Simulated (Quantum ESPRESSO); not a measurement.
Band-structure run of BiBrO (part 1 of 3)

System: BiBrO (P4/nmm, 6 atoms in the cell).
Method: Kohn-Sham DFT of a periodic cell, r2SCAN, SG15 PBE 1.2, no spin polarisation (Quantum ESPRESSO 7.5).

The structure derives from an entry of the Crystallography Open Database.

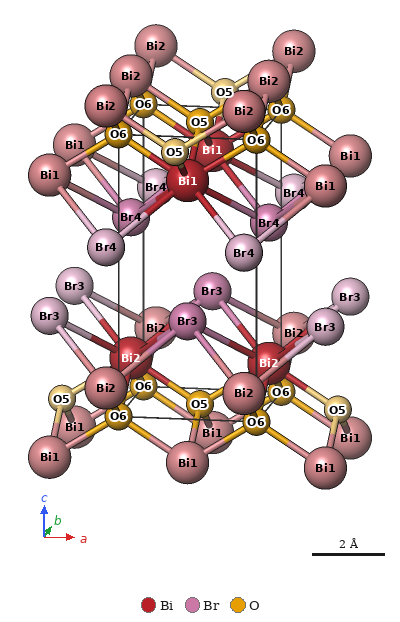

*The input geometry (ball-and-stick view of the cell of the calculation, seen slightly off an axis; neighbours outside the cell are drawn fainter; atoms are numbered from 1 in the order of the input). An atom can appear more than once, as a periodic image.*

### Input
```
&CONTROL
  calculation = 'scf'
  prefix = 'pwscf'
  outdir = './tmp'
  pseudo_dir = './pseudo'
  tprnfor = .true.
  tstress = .true.
  disk_io = 'low'
/
&SYSTEM
  ibrav = 0
  celldm(1) = 8
  nat = 6
  ntyp = 3
  ecutwfc = 88
  nbnd = 38
  input_dft = 'r2scan'
  occupations = 'smearing'
  smearing = 'fd'
  degauss = 0.00367493
  nosym = .true.
/
&ELECTRONS
  conv_thr = 1d-08
  electron_maxstep = 120
  mixing_beta = 0.5
/
ATOMIC_SPECIES
Bi   208.9804 Bi_ONCV_PBE-1.2.upf
Br    79.9040 Br_ONCV_PBE-1.2.upf
O     15.9990 O_ONCV_PBE-1.2.upf
CELL_PARAMETERS alat
  0.9250209380043   0.0000000000000   0.0000000000000
  0.0000000000000   0.9250209380043   0.0000000000000
  0.0000000000000   0.0000000000000   1.9079147385753
ATOMIC_POSITIONS crystal
Bi     0.5000000000    0.0000000000    0.8460000000
Bi     0.0000000000    0.5000000000    0.1540000000
Br     0.5000000000    0.0000000000    0.3470000000
Br     0.0000000000    0.5000000000    0.6530000000
O      0.5000000000    0.5000000000    0.0000000000
O      0.0000000000    0.0000000000    0.0000000000
K_POINTS automatic
6 6 3 0 0 0
```

### File bands.in
```
&CONTROL
  calculation = 'bands'
  prefix = 'pwscf'
  outdir = './tmp'
  pseudo_dir = './pseudo'
  disk_io = 'low'
  verbosity = 'high'
/
&SYSTEM
  ibrav = 0
  celldm(1) = 8
  nat = 6
  ntyp = 3
  ecutwfc = 88
  nbnd = 38
  input_dft = 'r2scan'
  occupations = 'smearing'
  smearing = 'fd'
  degauss = 0.00367493
  nosym = .true.
/
&ELECTRONS
  conv_thr = 1d-08
  electron_maxstep = 120
  mixing_beta = 0.5
  diago_full_acc = .true.
  startingwfc = 'random'
/
ATOMIC_SPECIES
Bi   208.9804 Bi_ONCV_PBE-1.2.upf
Br    79.9040 Br_ONCV_PBE-1.2.upf
O     15.9990 O_ONCV_PBE-1.2.upf
CELL_PARAMETERS alat
  0.9250209380043   0.0000000000000   0.0000000000000
  0.0000000000000   0.9250209380043   0.0000000000000
  0.0000000000000   0.0000000000000   1.9079147385753
ATOMIC_POSITIONS crystal
Bi     0.5000000000    0.0000000000    0.8460000000
Bi     0.0000000000    0.5000000000    0.1540000000
Br     0.5000000000    0.0000000000    0.3470000000
Br     0.0000000000    0.5000000000    0.6530000000
O      0.5000000000    0.5000000000    0.0000000000
O      0.0000000000    0.0000000000    0.0000000000
K_POINTS crystal
60
 0.0000000000  0.0000000000  0.0000000000 1
 0.0000000000  0.0833333333  0.0000000000 1
 0.0000000000  0.1666666667  0.0000000000 1
 0.0000000000  0.2500000000  0.0000000000 1
 0.0000000000  0.3333333333  0.0000000000 1
 0.0000000000  0.4166666667  0.0000000000 1
 0.0000000000  0.5000000000  0.0000000000 1
 0.0833333333  0.5000000000  0.0000000000 1
 0.1666666667  0.5000000000  0.0000000000 1
 0.2500000000  0.5000000000  0.0000000000 1
 0.3333333333  0.5000000000  0.0000000000 1
 0.4166666667  0.5000000000  0.0000000000 1
 0.5000000000  0.5000000000  0.0000000000 1
 0.4500000000  0.4500000000  0.0000000000 1
 0.4000000000  0.4000000000  0.0000000000 1
 0.3500000000  0.3500000000  0.0000000000 1
 0.3000000000  0.3000000000  0.0000000000 1
 0.2500000000  0.2500000000  0.0000000000 1
 0.2000000000  0.2000000000  0.0000000000 1
 0.1500000000  0.1500000000  0.0000000000 1
 0.1000000000  0.1000000000  0.0000000000 1
 0.0500000000  0.0500000000  0.0000000000 1
 0.0000000000  0.0000000000  0.0000000000 1
 0.0000000000  0.0000000000  0.1666666667 1
 0.0000000000  0.0000000000  0.3333333333 1
 0.0000000000  0.0000000000  0.5000000000 1
 0.0000000000  0.0714285714  0.5000000000 1
 0.0000000000  0.1428571429  0.5000000000 1
 0.0000000000  0.2142857143  0.5000000000 1
 0.0000000000  0.2857142857  0.5000000000 1
 0.0000000000  0.3571428571  0.5000000000 1
 0.0000000000  0.4285714286  0.5000000000 1
 0.0000000000  0.5000000000  0.5000000000 1
 0.0714285714  0.5000000000  0.5000000000 1
 0.1428571429  0.5000000000  0.5000000000 1
 0.2142857143  0.5000000000  0.5000000000 1
 0.2857142857  0.5000000000  0.5000000000 1
 0.3571428571  0.5000000000  0.5000000000 1
 0.4285714286  0.5000000000  0.5000000000 1
 0.5000000000  0.5000000000  0.5000000000 1
 0.4545454545  0.4545454545  0.5000000000 1
 0.4090909091  0.4090909091  0.5000000000 1
 0.3636363636  0.3636363636  0.5000000000 1
 0.3181818182  0.3181818182  0.5000000000 1
 0.2727272727  0.2727272727  0.5000000000 1
 0.2272727273  0.2272727273  0.5000000000 1
 0.1818181818  0.1818181818  0.5000000000 1
 0.1363636364  0.1363636364  0.5000000000 1
 0.0909090909  0.0909090909  0.5000000000 1
 0.0454545455  0.0454545455  0.5000000000 1
 0.0000000000  0.0000000000  0.5000000000 1
 0.0000000000  0.5000000000  0.0000000000 1
 0.0000000000  0.5000000000  0.1666666667 1
 0.0000000000  0.5000000000  0.3333333333 1
 0.0000000000  0.5000000000  0.5000000000 1
 0.5000000000  0.5000000000  0.0000000000 1
 0.5000000000  0.5000000000  0.1250000000 1
 0.5000000000  0.5000000000  0.2500000000 1
 0.5000000000  0.5000000000  0.3750000000 1
 0.5000000000  0.5000000000  0.5000000000 1
```

Machine: 2 threads of Arm Neoverse V2, 24 GiB of memory available, shared host.

Command:
```bash
OMP_NUM_THREADS=1 mpirun -n 2 pw.x -nk 2 -in pw.in > pw.out
OMP_NUM_THREADS=1 mpirun -n 2 pw.x -nk 2 -in bands.in > bands.out
```

### Log
```
This program is part of the open-source Quantum ESPRESSO suite
     for quantum simulation of materials; please cite
         "P. Giannozzi et al., J. Phys.:Condens. Matter 21 395502 (2009);
         "P. Giannozzi et al., J. Phys.:Condens. Matter 29 465901 (2017);
         "P. Giannozzi et al., J. Chem. Phys. 152 154105 (2020);
          URL
     in publications or presentations arising from this work. More details at

     IMPORTANT: XC functional enforced from input :
     Exchange-correlation= R2SCAN
                           (   0   0   0   0   0 497 498)
     Any further DFT definition will be discarded
     Please, verify this is what you really want

     K-points division:     npool     =       2
     Subspace diagonalization in iterative solution of the eigenvalue problem:
     a serial algorithm will be used

     G-vector sticks info
     --------------------
     sticks:   dense  smooth     PW     G-vecs:    dense   smooth      PW
     Sum        1541    1541    437                93223    93223   14117

     Using Slab Decomposition

     bravais-lattice index     =            0
     lattice parameter (alat)  =       8.0000  a.u.
     unit-cell volume          =     835.8571 (a.u.)^3
     number of atoms/cell      =            6
     number of atomic types    =            3
     number of electrons       =        56.00
     number of Kohn-Sham states=           38
     kinetic-energy cutoff     =      88.0000  Ry
     charge density cutoff     =     352.0000  Ry
     scf convergence threshold =      1.0E-08
     mixing beta               =       0.5000
     number of iterations used =            8  plain     mixing
     Exchange-correlation= R2SCAN
                           (   0   0   0   0   0 497 498)

     celldm(1)=   8.000000  celldm(2)=   0.000000  celldm(3)=   0.000000
     celldm(4)=   0.000000  celldm(5)=   0.000000  celldm(6)=   0.000000

     crystal axes: (cart. coord. in units of alat)
               a(1) = (   0.925021   0.000000   0.000000 )
               a(2) = (   0.000000   0.925021   0.000000 )
               a(3) = (   0.000000   0.000000   1.907915 )

     reciprocal axes: (cart. coord. in units 2 pi/alat)
               b(1) = (  1.081057  0.000000  0.000000 )
               b(2) = (  0.000000  1.081057  0.000000 )
               b(3) = (  0.000000  0.000000  0.524132 )

     PseudoPot. # 1 for Bi read from file:
     Bi_ONCV_PBE-1.2.upf
     Pseudo is Norm-conserving, Zval = 15.0
     Generated using ONCVPSP code by D. R. Hamann
     Using radial grid of  602 points,  8 beta functions with:
                l(1) =   0
                l(2) =   0
                l(3) =   1
                l(4) =   1
                l(5) =   2
                l(6) =   2
                l(7) =   3
                l(8) =   3

     PseudoPot. # 2 for Br read from file:
     Br_ONCV_PBE-1.2.upf
     Pseudo is Norm-conserving, Zval =  7.0
     Generated using ONCVPSP code by D. R. Hamann
     Using radial grid of  602 points,  6 beta functions with:
                l(1) =   0
                l(2) =   0
                l(3) =   1
                l(4) =   1
                l(5) =   2
                l(6) =   2

     PseudoPot. # 3 for O  read from file:
     O_ONCV_PBE-1.2.upf
     Pseudo is Norm-conserving, Zval =  6.0
     Generated using ONCVPSP code by D. R. Hamann
     Using radial grid of  602 points,  4 beta functions with:
                l(1) =   0
                l(2) =   0
                l(3) =   1
                l(4) =   1

     atomic species   valence    mass     pseudopotential
     Bi               15.00   208.98040     Bi( 1.00)
     Br                7.00    79.90400     Br( 1.00)
     O                 6.00    15.99900     O ( 1.00)

     No symmetry found

   Cartesian axes

     site n.     atom                  positions (alat units)
         1        Bi     tau(   1) = (   0.4625105   0.0000000   1.6140959  )
         2        Bi     tau(   2) = (   0.0000000   0.4625105   0.2938189  )
         3        Br     tau(   3) = (   0.4625105   0.0000000   0.6620464  )
         4        Br     tau(   4) = (   0.0000000   0.4625105   1.2458683  )
         5        O      tau(   5) = (   0.4625105   0.4625105   0.0000000  )
         6        O      tau(   6) = (   0.0000000   0.0000000   0.0000000  )

     number of k points=    56  Fermi-Dirac smearing, width (Ry)=  0.0037
                       cart. coord. in units 2pi/alat
        k(    1) = (   0.0000000   0.0000000   0.0000000), wk =   0.0185185
        k(    2) = (   0.0000000   0.0000000   0.1747108), wk =   0.0370370
        k(    3) = (   0.0000000   0.1801761   0.0000000), wk =   0.0370370
        k(    4) = (   0.0000000   0.1801761   0.1747108), wk =   0.0370370
        k(    5) = (   0.0000000   0.1801761  -0.1747108), wk =   0.0370370
        k(    6) = (   0.0000000   0.3603522   0.0000000), wk =   0.0370370
        k(    7) = (   0.0000000   0.3603522   0.1747108), wk =   0.0370370
        k(    8) = (   0.0000000   0.3603522  -0.1747108), wk =   0.0370370
        k(    9) = (   0.0000000  -0.5405283   0.0000000), wk =   0.0185185
        k(   10) = (   0.0000000  -0.5405283   0.1747108), wk =   0.0370370
        k(   11) = (   0.1801761   0.0000000   0.0000000), wk =   0.0370370
        k(   12) = (   0.1801761   0.0000000   0.1747108), wk =   0.0370370
        k(   13) = (   0.1801761   0.0000000  -0.1747108), wk =   0.0370370
        k(   14) = (   0.1801761   0.1801761   0.0000000), wk =   0.0370370
        k(   15) = (   0.1801761   0.1801761   0.1747108), wk =   0.0370370
        k(   16) = (   0.1801761   0.1801761  -0.1747108), wk =   0.0370370
        k(   17) = (   0.1801761   0.3603522   0.0000000), wk =   0.0370370
        k(   18) = (   0.1801761   0.3603522   0.1747108), wk =   0.0370370
        k(   19) = (   0.1801761   0.3603522  -0.1747108), wk =   0.0370370
        k(   20) = (   0.1801761  -0.5405283   0.0000000), wk =   0.0370370
        k(   21) = (   0.1801761  -0.5405283   0.1747108), wk =   0.0370370
        k(   22) = (   0.1801761  -0.5405283  -0.1747108), wk =   0.0370370
        k(   23) = (   0.1801761  -0.3603522   0.0000000), wk =   0.0370370
        k(   24) = (   0.1801761  -0.3603522   0.1747108), wk =   0.0370370
        k(   25) = (   0.1801761  -0.3603522  -0.1747108), wk =   0.0370370
        k(   26) = (   0.1801761  -0.1801761   0.0000000), wk =   0.0370370
        k(   27) = (   0.1801761  -0.1801761   0.1747108), wk =   0.0370370
        k(   28) = (   0.1801761  -0.1801761  -0.1747108), wk =   0.0370370
        k(   29) = (   0.3603522   0.0000000   0.0000000), wk =   0.0370370
        k(   30) = (   0.3603522   0.0000000   0.1747108), wk =   0.0370370
        k(   31) = (   0.3603522   0.0000000  -0.1747108), wk =   0.0370370
        k(   32) = (   0.3603522   0.1801761   0.0000000), wk =   0.0370370
        k(   33) = (   0.3603522   0.1801761   0.1747108), wk =   0.0370370
        k(   34) = (   0.3603522   0.1801761  -0.1747108), wk =   0.0370370
        k(   35) = (   0.3603522   0.3603522   0.0000000), wk =   0.0370370
        k(   36) = (   0.3603522   0.3603522   0.1747108), wk =   0.0370370
        k(   37) = (   0.3603522   0.3603522  -0.1747108), wk =   0.0370370
        k(   38) = (   0.3603522  -0.5405283   0.0000000), wk =   0.0370370
        k(   39) = (   0.3603522  -0.5405283   0.1747108), wk =   0.0370370
        k(   40) = (   0.3603522  -0.5405283  -0.1747108), wk =   0.0370370
        k(   41) = (   0.3603522  -0.3603522   0.0000000), wk =   0.0370370
        k(   42) = (   0.3603522  -0.3603522   0.1747108), wk =   0.0370370
        k(   43) = (   0.3603522  -0.3603522  -0.1747108), wk =   0.0370370
        k(   44) = (   0.3603522  -0.1801761   0.0000000), wk =   0.0370370
        k(   45) = (   0.3603522  -0.1801761   0.1747108), wk =   0.0370370
        k(   46) = (   0.3603522  -0.1801761  -0.1747108), wk =   0.0370370
        k(   47) = (  -0.5405283   0.0000000   0.0000000), wk =   0.0185185
        k(   48) = (  -0.5405283   0.0000000   0.1747108), wk =   0.0370370
        k(   49) = (  -0.5405283   0.1801761   0.0000000), wk =   0.0370370
        k(   50) = (  -0.5405283   0.1801761   0.1747108), wk =   0.0370370
        k(   51) = (  -0.5405283   0.1801761  -0.1747108), wk =   0.0370370
        k(   52) = (  -0.5405283   0.3603522   0.0000000), wk =   0.0370370
        k(   53) = (  -0.5405283   0.3603522   0.1747108), wk =   0.0370370
        k(   54) = (  -0.5405283   0.3603522  -0.1747108), wk =   0.0370370
        k(   55) = (  -0.5405283  -0.5405283   0.0000000), wk =   0.0185185
        k(   56) = (  -0.5405283  -0.5405283   0.1747108), wk =   0.0370370

     Dense  grid:    93223 G-vectors     FFT dimensions: (  45,  45,  96)

     WARNING: libxc functional with ID  497 depends
      on external parameters: check the user_guide of
      QE if you need to modify them or to check their
      default values.

     WARNING: libxc functional with ID  498 depends
      on external parameters: check the user_guide of
      QE if you need to modify them or to check their
      default values.

     Initial potential from superposition of free atoms

     starting charge      55.8260, renormalised to      56.0000
     Starting wfcs are random

     Self-consistent Calculation

     iteration #  1     ecut=    88.00 Ry     beta= 0.50
     Davidson diagonalization with overlap
     ethr =  1.00E-02,  avg # of iterations = 11.1

     total energy              =    -387.99229898 Ry
     estimated scf accuracy    <      59.08417832 Ry

     iteration #  2     ecut=    88.00 Ry     beta= 0.50
     Davidson diagonalization with overlap
     ethr =  1.00E-02,  avg # of iterations =  1.1

     total energy              =    -388.10793233 Ry
     estimated scf accuracy    <      12.89856616 Ry

     iteration #  3     ecut=    88.00 Ry     beta= 0.50
     Davidson diagonalization with overlap
     ethr =  1.00E-02,  avg # of iterations =  1.7

     total energy              =    -387.64171645 Ry
     estimated scf accuracy    <      12.52895287 Ry

     iteration #  4     ecut=    88.00 Ry     beta= 0.50
     Davidson diagonalization with overlap
     ethr =  1.00E-02,  avg # of iterations =  1.5

     total energy              =    -388.44995566 Ry
     estimated scf accuracy    <       0.90173346 Ry

     iteration #  5     ecut=    88.00 Ry     beta= 0.50
     Davidson diagonalization with overlap
     ethr =  1.61E-03,  avg # of iterations =  1.8

     total energy              =    -388.54843728 Ry
     estimated scf accuracy    <       0.07091027 Ry

     iteration #  6     ecut=    88.00 Ry     beta= 0.50
     Davidson diagonalization with overlap
     ethr =  1.27E-04,  avg # of iterations =  2.7

     total energy              =    -388.55690838 Ry
     estimated scf accuracy    <       0.00282027 Ry
```

Run time: the r2SCAN band structure behind this (6 atoms in its input) took 28 min of wall time on 2 MPI ranks of Arm Neoverse V2. The machine was shared with other jobs.
